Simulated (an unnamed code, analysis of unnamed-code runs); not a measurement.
# TaAlO4 (C2/m), nudged elastic band: V_O hop (2.5 Å) (q = +2), part 3 of 4

How high is the barrier when O changes place in TaAlO4 (C2/m)? The case: V_O hop (2.5 Å), charge +2, in a cell of 48 host atoms with 1 O taken out.

unnamed code; plane-wave PAW DFT, LDA; nudged elastic band between two relaxed defect structures at fixed charge in a uniform background.

So far: The structure; Relaxation of the start point, charge +2; Relaxation of the end point, charge +2.

## (4) Nudged elastic band, charge +2

5 movable images are laid between the ends on a pair-potential path, which keeps atoms from colliding in the first guess. Each image feels the true force across the path and a spring force along it. The highest image is set to climb to the top of the path.

This step: plane-wave PAW DFT, LDA; nudged elastic band between two relaxed defect structures at fixed charge in a uniform background.

Input file qp2.neb/input.yaml:

```yaml
crystal:
  lattice:
    - [-1.95138911, 3.74990733, 6.0985647]
    - [10.10038375, 0.0, 6.1005977]
    - [12.05177286, 3.74990733, 0.00203299]
  atoms:
    - { symbol: Ta, position: [0.06470786, 0.16977658, 0.43777489] }
    - { symbol: Ta, position: [0.05773261, 0.15916303, 0.94248081] }
    - { symbol: Ta, position: [0.57060946, 0.66524538, 0.42956173] }
    - { symbol: Ta, position: [0.5623977, 0.67207151, 0.93545826] }
    - { symbol: Ta, position: [0.43782209, 0.33158628, 0.06508625] }
    - { symbol: Ta, position: [0.43468623, 0.33219526, 0.56549371] }
    - { symbol: Ta, position: [0.93549288, 0.82807258, 0.06468591] }
    - { symbol: Ta, position: [0.93507855, 0.8343476, 0.56234152] }
    - { symbol: Al, position: [0.30977509, 0.51128026, 0.1910698] }
    - { symbol: Al, position: [0.29770796, 0.49065164, 0.70240152] }
    - { symbol: Al, position: [0.81053296, 0.00887579, 0.18962763] }
    - { symbol: Al, position: [0.80911032, 0.01194574, 0.69040454] }
    - { symbol: Al, position: [0.16664296, 1.02153676, 0.28532731] }
    - { symbol: Al, position: [0.18981774, 0.98832866, 0.81040322] }
    - { symbol: Al, position: [0.69164131, 0.48478692, 0.30850396] }
    - { symbol: Al, position: [0.71483818, 0.47335116, 0.83349721] }
    - { symbol: O, position: [0.28814539, 0.91981387, 0.22703598] }
    - { symbol: O, position: [0.27968871, 0.9213789, 0.72048885] }
    - { symbol: O, position: [0.77984281, 0.41711776, 0.22032292] }
    - { symbol: O, position: [0.77318027, 0.4347764, 0.71202465] }
    - { symbol: O, position: [0.22043406, 0.58101763, 0.28230972] }
    - { symbol: O, position: [0.20439687, 0.5603569, 0.79575672] }
    - { symbol: O, position: [0.72512878, 0.07696503, 0.27503997] }
    - { symbol: O, position: [0.7179001, 0.08363018, 0.77971019] }
    - { symbol: O, position: [0.40420287, 0.45874434, 0.09904821] }
    - { symbol: O, position: [0.41033105, 0.47724368, 0.58979982] }
    - { symbol: O, position: [0.90486166, 0.96455697, 0.09532263] }
    - { symbol: O, position: [0.90113446, 0.96180817, 0.59600149] }
    - { symbol: O, position: [0.1000527, 0.03058402, 0.41121503] }
    - { symbol: O, position: [0.09502393, 0.03591971, 0.90529071] }
    - { symbol: O, position: [0.60208549, 0.53980211, 0.39796307] }
    - { symbol: O, position: [0.58896913, 0.54166149, 0.90012314] }
    - { symbol: O, position: [0.32953152, 0.14143455, 0.21658751] }
    - { symbol: O, position: [0.306341, 0.16814863, 0.6939421] }
    - { symbol: O, position: [0.80836207, 0.66256296, 0.19185663] }
    - { symbol: O, position: [0.78358738, 0.68738385, 0.67060384] }
    - { symbol: O, position: [0.19080875, 0.33624318, 0.30764475] }
    - { symbol: O, position: [0.18942242, 0.32015544, 0.81074538] }
    - { symbol: O, position: [0.69701947, 0.83468198, 0.30310137] }
    - { symbol: O, position: [0.69251947, 0.83452682, 0.80935307] }
    - { symbol: O, position: [0.09037702, 0.79209203, 0.44860969] }
    - { symbol: O, position: [0.05892586, 0.79712205, 0.94124759] }
    - { symbol: O, position: [0.55771422, 0.29771072, 0.44245924] }
    - { symbol: O, position: [0.55154771, 0.33093174, 0.90975675] }
    - { symbol: O, position: [0.43957839, 0.70138211, 0.06086478] }
    - { symbol: O, position: [0.93832504, 0.20280256, 0.06183242] }
    - { symbol: O, position: [0.93931518, 0.2016593, 0.56060596] }
total_charge: 2
basis:
  ecutwfc: 420
  xc_grid: 2
hamiltonian:
  xc: lda
kpoints:
  mp_grid: { grid: [1, 1, 1] }
scf:
  occupations: { method: fixed }
  max_iter: 80
output:
  forces: true
neb:
  images: 5
  f_tol: 0.05
  climbing: true
  initial_path: idpp
  max_iterations: 45
  order_check: false
  final_atoms:
    - { symbol: Ta, position: [0.06311466, 0.17321908, 0.43647969] }
    - { symbol: Ta, position: [0.07175459, 0.16133816, 0.93800978] }
    - { symbol: Ta, position: [0.55030194, 0.67841356, 0.42347816] }
[... 6 atom lines left out ...]
    - { symbol: Al, position: [0.31665102, 0.50474374, 0.6931732] }
[... 5 atom lines left out ...]
    - { symbol: Al, position: [0.69435463, 0.50304595, 0.81510086] }
    - { symbol: O, position: [0.29449848, 0.93573669, 0.19497167] }
[... 2 atom lines left out ...]
    - { symbol: O, position: [0.50092267, 0.65227191, 0.59110704] }
[... 5 atom lines left out ...]
    - { symbol: O, position: [0.41460314, 0.45866941, 0.59894104] }
[... 5 atom lines left out ...]
    - { symbol: O, position: [0.5963467, 0.53004893, 0.91476426] }
[... 3 atom lines left out ...]
    - { symbol: O, position: [0.82061859, 0.66324678, 0.69459439] }
[... 2 atom lines left out ...]
    - { symbol: O, position: [0.72855226, 0.78848048, 0.34884969] }
[... 4 atom lines left out ...]
    - { symbol: O, position: [0.55577654, 0.28076814, 0.95119023] }
[... 1 atom line left out ...]
    - { symbol: O, position: [0.92881554, 0.22742193, 0.02629343] }
    - { symbol: O, position: [0.93951621, 0.19937045, 0.56271602] }
```

Started as:

```console
$ dft run input.yaml --threads 4 --pin off --max-ram 7536MiB --backend cpu --events-out ev --progress --plain --runs-dir out
```

Numbers of over 12 decimals in the logs are rounded to 6 here.

Output:

```text
[...]
Warning: neb: disabling space-group detection — the band's intermediate images generally break the endpoint symmetry, so no spatial operation reduces the k-mesh or symmetrises the density, except that a semilocal band can use its path's symmetry ahead of [...]
[...]
parallel-image band execution: 4 concurrent image workers
NEB image 0
Crystal: 47 atoms, lattice volume = 551.255 Å³
Basis set: ecut = 420 eV, 10815 PW (Γ), exchange–correlation on 100×160×180 points (8 copies of the dense FFT grid, shifted against one another)
Bands: 203, of which v1, the nominal top of the filled ones, is band 156 counted from 1 (155 counted from 0)
Symmetry: 1 space group operations
k-points: 1
[...]
SCF iter   1: F=—  HF=-98857.749103 eV  |F-HF|=—  |Δ(HF+E_count)|=         —  Δρ=1.27e-2  dr2=1.85e0  ethr=1.77e-3  ⟨swp⟩=6.0  Hψ=656  notcnv=0  defer=45
[...]
SCF iter  11: F=-98857.288018 eV  HF=-98857.288018 eV  |F-HF|=3.02e-8  |Δ(HF+E_count)|=   1.96e-8  Δρ=3.76e-6  dr2=9.04e-8  ethr=3.21e-11  ⟨swp⟩=3.0  Hψ=668  notcnv=0
SCF 1 converged in 11 iterations: F = -98857.288018 eV  dr2 = 9.04e-8
[...]
NSCF: frozen V_eff on 1 k-points
NEB image 6
SCF iter   1: F=—  HF=-98856.662463 eV  |F-HF|=—  |Δ(HF+E_count)|=         —  Δρ=1.31e-2  dr2=1.83e0  ethr=1.77e-3  ⟨swp⟩=6.0  Hψ=738  notcnv=0  defer=44
[...]
SCF iter  12: F=-98856.147249 eV  HF=-98856.147249 eV  |F-HF|=2.09e-8  |Δ(HF+E_count)|=   4.31e-8  Δρ=2.45e-6  dr2=3.34e-8  ethr=3.21e-11  ⟨swp⟩=4.0  Hψ=604  notcnv=0
SCF 2 converged in 12 iterations: F = -98856.147249 eV  dr2 = 3.34e-8
[...]
NEB end point (image 0): max|allowed force component| = 5.232e-3 eV/Å (the criterion of neb.relax_end_points is 1.000e-2)
NEB end point (image 6): max|allowed force component| = 5.889e-3 eV/Å (the criterion of neb.relax_end_points is 1.000e-2)
NEB image 1
SCF iter   1: F=—  HF=-98857.211982 eV  |F-HF|=—  |Δ(HF+E_count)|=         —  Δρ=1.26e-2  dr2=1.73e0  ethr=1.77e-3  ⟨swp⟩=6.0  Hψ=736  notcnv=0  defer=43
[...]
SCF iter  12: F=-98856.765080 eV  HF=-98856.765080 eV  |F-HF|=4.22e-10  |Δ(HF+E_count)|=  8.00e-10  Δρ=1.24e-6  dr2=1.23e-8  ethr=3.21e-11  ⟨swp⟩=4.0  Hψ=611  notcnv=0
SCF 3 converged in 12 iterations: F = -98856.765080 eV  dr2 = 1.23e-8
NEB image 2
SCF iter   1: F=—  HF=-98856.369854 eV  |F-HF|=—  |Δ(HF+E_count)|=         —  Δρ=1.25e-2  dr2=1.62e0  ethr=1.77e-3  ⟨swp⟩=6.0  Hψ=743  notcnv=0  defer=43
[...]
SCF iter  12: F=-98855.946600 eV  HF=-98855.946600 eV  |F-HF|=6.98e-10  |Δ(HF+E_count)|=   3.67e-9  Δρ=1.27e-6  dr2=1.27e-8  ethr=3.21e-11  ⟨swp⟩=4.0  Hψ=602  notcnv=0
SCF 4 converged in 12 iterations: F = -98855.946600 eV  dr2 = 1.27e-8
NEB image 3
SCF iter   1: F=—  HF=-98855.877028 eV  |F-HF|=—  |Δ(HF+E_count)|=         —  Δρ=1.26e-2  dr2=1.59e0  ethr=1.77e-3  ⟨swp⟩=6.0  Hψ=741  notcnv=0  defer=45
[...]
SCF iter  12: F=-98855.456475 eV  HF=-98855.456475 eV  |F-HF|=3.83e-9  |Δ(HF+E_count)|=   1.01e-8  Δρ=1.48e-6  dr2=1.59e-8  ethr=3.21e-11  ⟨swp⟩=4.0  Hψ=604  notcnv=0
SCF 5 converged in 12 iterations: F = -98855.456475 eV  dr2 = 1.59e-8
NEB image 4
SCF iter   1: F=—  HF=-98855.938959 eV  |F-HF|=—  |Δ(HF+E_count)|=         —  Δρ=1.29e-2  dr2=1.64e0  ethr=1.77e-3  ⟨swp⟩=6.0  Hψ=742  notcnv=0  defer=43
[...]
SCF iter  12: F=-98855.495271 eV  HF=-98855.495271 eV  |F-HF|=7.93e-9  |Δ(HF+E_count)|=   1.04e-8  Δρ=1.70e-6  dr2=1.85e-8  ethr=3.21e-11  ⟨swp⟩=4.0  Hψ=613  notcnv=0
SCF 6 converged in 12 iterations: F = -98855.495271 eV  dr2 = 1.85e-8
NEB image 5
SCF iter   1: F=—  HF=-98856.340569 eV  |F-HF|=—  |Δ(HF+E_count)|=         —  Δρ=1.29e-2  dr2=1.71e0  ethr=1.77e-3  ⟨swp⟩=5.0  Hψ=649  notcnv=0  defer=43
[...]
SCF iter  12: F=-98855.869346 eV  HF=-98855.869346 eV  |F-HF|=2.67e-8  |Δ(HF+E_count)|=   2.88e-8  Δρ=2.68e-6  dr2=4.05e-8  ethr=3.21e-11  ⟨swp⟩=4.0  Hψ=604  notcnv=0
SCF 7 converged in 12 iterations: F = -98855.869346 eV  dr2 = 4.05e-8
NEB iter   1: max|band force component| = 1.861e0 eV/Å  barrier→ = 1.8315 eV  barrier← = 0.6908 eV  Δτ_max = 0.1322 Å  (83 SCF iters)
NEB image 1
[...]
iter 1 solved again at ethr=5.26e-5 eV; its pass at ethr=3.10e-3 eV (dr2=1.64e-1 eV) is discarded
[...]
SCF iter   9: F=-98857.073073 eV  HF=-98857.073073 eV  |F-HF|=4.95e-9  |Δ(HF+E_count)|=   1.30e-9  Δρ=2.61e-6  dr2=4.19e-8  ethr=3.21e-11  ⟨swp⟩=3.0  Hψ=733  notcnv=0
SCF 8 converged in 9 iterations: F = -98857.073073 eV  dr2 = 4.19e-8
NEB image 2
[...]
SCF iter   9: F=-98856.459256 eV  HF=-98856.459256 eV  |F-HF|=8.79e-9  |Δ(HF+E_count)|=   3.54e-8  Δρ=3.29e-6  dr2=6.77e-8  ethr=3.21e-11  ⟨swp⟩=3.0  Hψ=733  notcnv=0
SCF 9 converged in 9 iterations: F = -98856.459256 eV  dr2 = 6.77e-8
NEB image 3
[...]
SCF iter   9: F=-98855.924179 eV  HF=-98855.924179 eV  |F-HF|=6.93e-9  |Δ(HF+E_count)|=   2.21e-8  Δρ=2.68e-6  dr2=4.57e-8  ethr=3.21e-11  ⟨swp⟩=4.0  Hψ=643  notcnv=0
SCF 10 converged in 9 iterations: F = -98855.924179 eV  dr2 = 4.57e-8
NEB image 4
[...]
SCF iter   9: F=-98855.811344 eV  HF=-98855.811344 eV  |F-HF|=5.85e-9  |Δ(HF+E_count)|=   1.85e-8  Δρ=2.13e-6  dr2=2.83e-8  ethr=3.21e-11  ⟨swp⟩=3.0  Hψ=666  notcnv=0
SCF 11 converged in 9 iterations: F = -98855.811344 eV  dr2 = 2.83e-8
NEB image 5
[...]
SCF iter   9: F=-98855.995776 eV  HF=-98855.995776 eV  |F-HF|=2.69e-9  |Δ(HF+E_count)|=   1.92e-8  Δρ=1.41e-6  dr2=1.29e-8  ethr=3.21e-11  ⟨swp⟩=4.0  Hψ=612  notcnv=0
SCF 12 converged in 9 iterations: F = -98855.995776 eV  dr2 = 1.29e-8
NEB iter   2: max|band force component| = 5.062e-1 eV/Å  barrier→ = 1.4767 eV  barrier← = 0.3359 eV  Δτ_max = 0.0959 Å  (45 SCF iters)
NEB image 1
[...]
SCF iter   9: F=-98857.159676 eV  HF=-98857.159676 eV  |F-HF|=3.67e-9  |Δ(HF+E_count)|=   2.96e-8  Δρ=2.57e-6  dr2=4.70e-8  ethr=3.21e-11  ⟨swp⟩=4.0  Hψ=640  notcnv=0
SCF 13 converged in 9 iterations: F = -98857.159676 eV  dr2 = 4.70e-8
NEB image 2
[...]
SCF iter   9: F=-98856.658472 eV  HF=-98856.658472 eV  |F-HF|=2.95e-9  |Δ(HF+E_count)|=   6.58e-8  Δρ=2.85e-6  dr2=5.32e-8  ethr=3.21e-11  ⟨swp⟩=4.0  Hψ=611  notcnv=0
SCF 14 converged in 9 iterations: F = -98856.658472 eV  dr2 = 5.32e-8
NEB image 3
[...]
SCF iter   9: F=-98856.096138 eV  HF=-98856.096138 eV  |F-HF|=3.48e-9  |Δ(HF+E_count)|=   5.42e-8  Δρ=2.72e-6  dr2=4.84e-8  ethr=3.21e-11  ⟨swp⟩=4.0  Hψ=617  notcnv=0
[...]
NEB iter   9: max|band force component| = 1.956e-1 eV/Å  barrier→ = 1.2653 eV  barrier← = 0.1246 eV  CI = image 4  Δτ_max = 0.0274 Å  (40 SCF iters)
NEB iter  10: max|band force component| = 1.408e-1 eV/Å  barrier→ = 1.2614 eV  barrier← = 0.1207 eV  CI = image 4  Δτ_max = 0.0221 Å  (40 SCF iters)
NEB iter  11: max|band force component| = 9.204e-2 eV/Å  barrier→ = 1.2588 eV  barrier← = 0.1180 eV  CI = image 4  Δτ_max = 0.0299 Å  (35 SCF iters)
NEB iter  12: max|band force component| = 8.617e-2 eV/Å  barrier→ = 1.2571 eV  barrier← = 0.1163 eV  CI = image 4  Δτ_max = 0.0125 Å  (35 SCF iters)
NEB iter  13: max|band force component| = 5.611e-2 eV/Å  barrier→ = 1.2561 eV  barrier← = 0.1154 eV  CI = image 4  Δτ_max = 0.0109 Å  (34 SCF iters)
NEB image 1
[...]
SCF iter   6: F=-98857.178740 eV  HF=-98857.178740 eV  |F-HF|=1.18e-9  |Δ(HF+E_count)|=   2.74e-8  Δρ=1.27e-6  dr2=1.23e-8  ethr=3.21e-11  ⟨swp⟩=4.0  Hψ=629  notcnv=0
SCF 68 converged in 6 iterations: F = -98857.178740 eV  dr2 = 1.23e-8
NEB image 2
[...]
SCF iter   6: F=-98856.744607 eV  HF=-98856.744607 eV  |F-HF|=5.68e-9  |Δ(HF+E_count)|=   2.04e-7  Δρ=3.49e-6  dr2=7.58e-8  ethr=3.21e-11  ⟨swp⟩=3.0  Hψ=786  notcnv=0
SCF 69 converged in 6 iterations: F = -98856.744607 eV  dr2 = 7.58e-8
NEB image 3
[...]
SCF iter   6: F=-98856.196749 eV  HF=-98856.196749 eV  |F-HF|=3.90e-9  |Δ(HF+E_count)|=   1.40e-7  Δρ=2.86e-6  dr2=4.84e-8  ethr=3.21e-11  ⟨swp⟩=3.0  Hψ=762  notcnv=0
SCF 70 converged in 6 iterations: F = -98856.196749 eV  dr2 = 4.84e-8
NEB image 4
[...]
SCF iter   6: F=-98856.032304 eV  HF=-98856.032304 eV  |F-HF|=4.98e-9  |Δ(HF+E_count)|=   1.69e-7  Δρ=3.22e-6  dr2=6.27e-8  ethr=3.21e-11  ⟨swp⟩=3.0  Hψ=738  notcnv=0
SCF 71 converged in 6 iterations: F = -98856.032304 eV  dr2 = 6.27e-8
NEB image 5
[...]
SCF iter   7: F=-98856.102515 eV  HF=-98856.102515 eV  |F-HF|=2.64e-8  |Δ(HF+E_count)|=   1.92e-8  Δρ=2.67e-6  dr2=3.65e-8  ethr=3.21e-11  ⟨swp⟩=4.0  Hψ=617  notcnv=0
SCF 72 converged in 7 iterations: F = -98856.102515 eV  dr2 = 3.65e-8
NEB image 1
[...]
NEB image 2
[...]
NEB image 3
[...]
NEB image 5
[...]
NEB image 4
[...]
the band table was solved once a step of the walk had ended and its energy, with any forces and stress, was formed, with the checks that follow a solve (1019 applications of the Hamiltonian). They found nothing against the state; [...]
NEB iter  14: max|band force component| = 3.108e-2 eV/Å  barrier→ = 1.2557 eV  barrier← = 0.1149 eV  CI = image 4  Δτ_max = 0.0000 Å  (31 SCF iters)
SCF converged after 6 iterations
Free energy (F): -98856.032304 eV
[...]
Internal energy: -98856.032304 eV  (E = F + TS)
E sigma→0 (E₀):  -98856.032304 eV
Fermi energy:    6.607637 eV
[...]
--- Forces (eV/Å), atoms counted from 1 ---
  atom   1  Ta     0.01050389    -0.00001367     0.00279138
  atom   2  Ta    -0.02117831    -0.00599061    -0.00680492
  atom   3  Ta    -0.01102471    -0.00449411     0.00916282
  [... 6 atoms left out ...]
  atom  10  Al     0.00261080     0.00698513     0.00073251
  [... 5 atoms left out ...]
  atom  16  Al     0.00198143    -0.00794125     0.01140671
  atom  17  O     -0.00189666    -0.00288031     0.00245714
  [... 2 atoms left out ...]
  atom  20  O     -0.00524123     0.01405945    -0.01053341
  [... 5 atoms left out ...]
  atom  26  O      0.00127021    -0.00294435    -0.00629624
  [... 9 atoms left out ...]
  atom  36  O     -0.00246843    -0.01108293    -0.00352228
  [... 2 atoms left out ...]
  atom  39  O      0.01045466    -0.00018361     0.00359821
  [... 4 atoms left out ...]
  atom  44  O     -0.00180978     0.00915671    -0.00699716
  [... 1 atom left out ...]
  atom  46  O      0.00213474     0.00345139    -0.00944527
  [... 1 atom left out ...]
  max |Σ_I F_I| component: 1.17e-4 eV/Å
--- Band table (eV) ---
[...]
this run last wrote the band of iteration 14 to <dir>
--- NEB band (7 images, 14 band iterations, 594 SCF iterations) ---
  forward barrier  = 1.255714 eV
  backward barrier = 0.114944 eV
  climbing image's point = of an order that was not read
  energies are F+E_penalty+E_count in eV, relative to image 0
  image     s (Å)  Δ vs image 0  max|band force component| (eV/Å)
      0    0.0000      0.000000                                 —
      1    0.4954      0.109278                          1.287e-2
      2    0.9907      0.543411                          2.633e-2
      3    1.4861      1.091269                          1.824e-2
  *   4    1.9814      1.255714                          2.167e-2
      5    2.4909      1.185504                          3.108e-2
      6    3.0005      1.140770                                 —
  climbing-image geometry (image 4):
  cell:  # Å, volume = 551.2550 Å³
    - [-1.95138911, 3.74990733, 6.0985647]
    - [10.10038375, 0.0, 6.1005977]
    - [12.05177286, 3.74990733, 0.00203299]
  atoms:
    - { symbol: Ta, position: [0.066037, 0.173859, 0.437489] }
    - { symbol: Ta, position: [0.066941, 0.151184, 0.946903] }
    - { symbol: Ta, position: [0.558244, 0.678331, 0.419694] }
    - { symbol: Ta, position: [0.564894, 0.667164, 0.941087] }
    - { symbol: Ta, position: [0.438454, 0.327065, 0.065561] }
    - { symbol: Ta, position: [0.435450, 0.327215, 0.566047] }
    - { symbol: Ta, position: [0.935323, 0.826022, 0.063875] }
    - { symbol: Ta, position: [0.949062, 0.842391, 0.555892] }
    - { symbol: Al, position: [0.315542, 0.509090, 0.191494] }
    - { symbol: Al, position: [0.298149, 0.491886, 0.699905] }
    - { symbol: Al, position: [0.785454, 0.022034, 0.171246] }
    - { symbol: Al, position: [0.810357, 0.008674, 0.690551] }
    - { symbol: Al, position: [0.150984, 1.036024, 0.273067] }
    - { symbol: Al, position: [0.192190, 0.983987, 0.811537] }
    - { symbol: Al, position: [0.695039, 0.480610, 0.317400] }
    - { symbol: Al, position: [0.721972, 0.503207, 0.822839] }
    - { symbol: O, position: [0.290580, 0.937803, 0.201265] }
    - { symbol: O, position: [0.283518, 0.917741, 0.722322] }
    - { symbol: O, position: [0.782966, 0.423401, 0.220817] }
    - { symbol: O, position: [0.599123, 0.580401, 0.635826] }
    - { symbol: O, position: [0.221312, 0.583853, 0.279693] }
    - { symbol: O, position: [0.224189, 0.577745, 0.780251] }
    - { symbol: O, position: [0.725605, 0.067945, 0.280725] }
    - { symbol: O, position: [0.719468, 0.072011, 0.784204] }
    - { symbol: O, position: [0.408434, 0.455734, 0.100877] }
    - { symbol: O, position: [0.393971, 0.471353, 0.587070] }
    - { symbol: O, position: [0.883420, 0.999724, 0.058809] }
    - { symbol: O, position: [0.908494, 0.969943, 0.589874] }
    - { symbol: O, position: [0.087050, 0.057418, 0.388338] }
    - { symbol: O, position: [0.102770, 0.033638, 0.905731] }
    - { symbol: O, position: [0.619711, 0.507380, 0.431740] }
    - { symbol: O, position: [0.594586, 0.526969, 0.914093] }
    - { symbol: O, position: [0.311344, 0.155590, 0.198691] }
    - { symbol: O, position: [0.308028, 0.161932, 0.695511] }
    - { symbol: O, position: [0.809198, 0.661509, 0.199095] }
    - { symbol: O, position: [0.827482, 0.675177, 0.705246] }
    - { symbol: O, position: [0.195398, 0.336701, 0.310319] }
    - { symbol: O, position: [0.117858, 0.384549, 0.759460] }
    - { symbol: O, position: [0.723599, 0.802053, 0.323858] }
    - { symbol: O, position: [0.694783, 0.829563, 0.808441] }
    - { symbol: O, position: [0.096533, 0.803257, 0.435860] }
    - { symbol: O, position: [0.060958, 0.793728, 0.942912] }
    - { symbol: O, position: [0.561414, 0.296013, 0.441234] }
    - { symbol: O, position: [0.530774, 0.274526, 0.951227] }
    - { symbol: O, position: [0.441879, 0.700841, 0.062870] }
    - { symbol: O, position: [0.925572, 0.217715, 0.038362] }
    - { symbol: O, position: [0.943370, 0.198738, 0.564628] }
```

The job ended after 4 min (4 threads of Arm Neoverse V2, shared host; peak memory 1.9 GiB; 10 min of CPU time).

The column dr2 measures how far the density is from self-consistency, as an energy; F and HF (Harris–Foulkes) agree once it is small.

Images along the path:

```
image  path (Å)  energy (eV)      O20: x, y, z (Å)
    0     0.000       0.0000  11.464, 5.569, 7.369
    1     0.495       0.1093  11.585, 5.452, 7.347
    2     0.991       0.5434  11.786, 5.272, 7.309
    3     1.486       1.0913  12.061, 4.967, 7.255
    4     1.981       1.2557  12.356, 4.631, 7.196
    5     2.491       1.1855  12.589, 4.347, 7.061
    6     3.000       1.1408  12.735, 4.095, 7.035
```

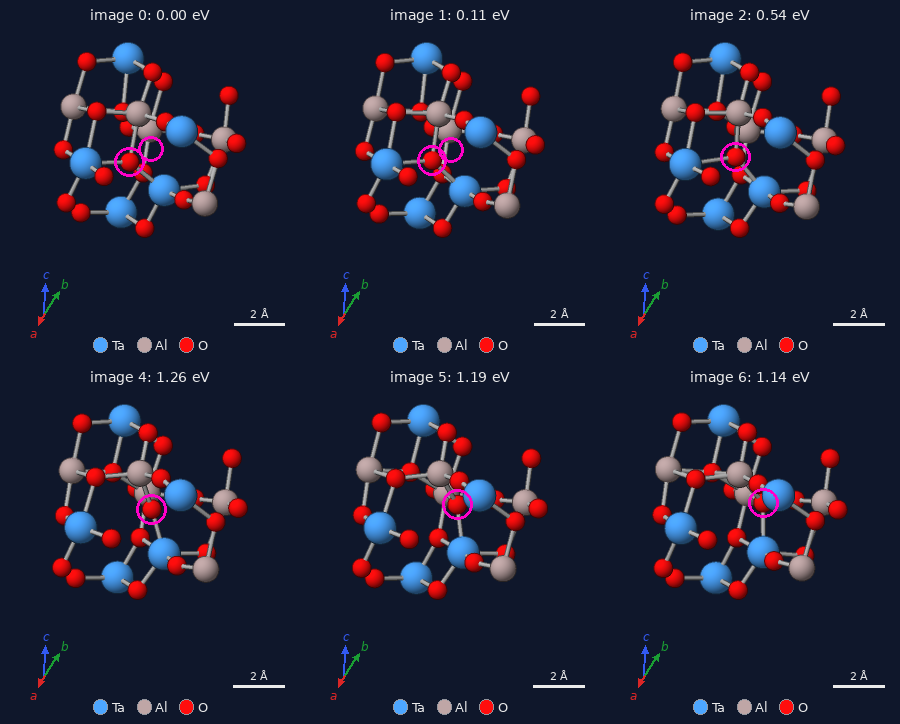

Images along the path; O20 is ringed. A ring with no atom in it marks the middle of the ideal hop.

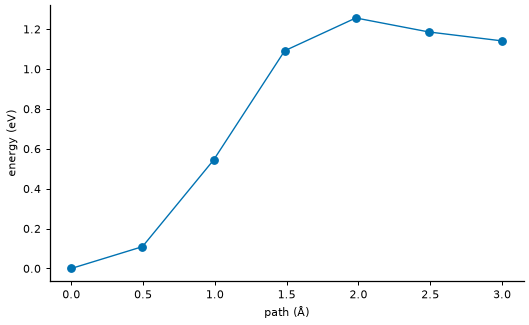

Energy along the path.

Read from the output:

```
free energy      : -98856.0323 eV
barrier forward  : 1.256 eV
barrier backward : 0.1149 eV
end less start   : 1.141 eV
hop length       : 1.975 Å
```

Track of the atom that was set to move:

```
image  x (Å)  y (Å)  z (Å)  nearest neighbour  distance (Å)
    0  11.46  5.569  7.369                 Ta          1.95
    1  11.59  5.452  7.347                 Al         1.904
    2  11.79  5.272  7.309                 Al         1.806
    3  12.06  4.967  7.255                 Al         1.734
    4  12.36  4.631  7.196                 Al         1.718
    5  12.59  4.347  7.061                 Al         1.742
    6  12.73  4.095  7.035                 Al         1.785
```

The band met its tolerance of 0.05 eV/Å after 14 iterations, with image 4 on top (the start counts as 0). O20, which moves farthest between the ends, has 2 Ta at 1.95 to 2.01 Å and 1 Al at 1.99 Å nearest at the start and 1 Al at 1.72 Å and 1 Ta at 1.85 Å at the top.

[end of part 3 of 4]

[Logs are printed without paths, hosts, clocks, repeated set-up lines and the standing remarks that a program may print on its own settings, such as how far it seeks lower states.]

[Hosts, paths, dates, database ids (printed as entryN), source tags and the programs' standing remarks are cut or masked in the printed files.]
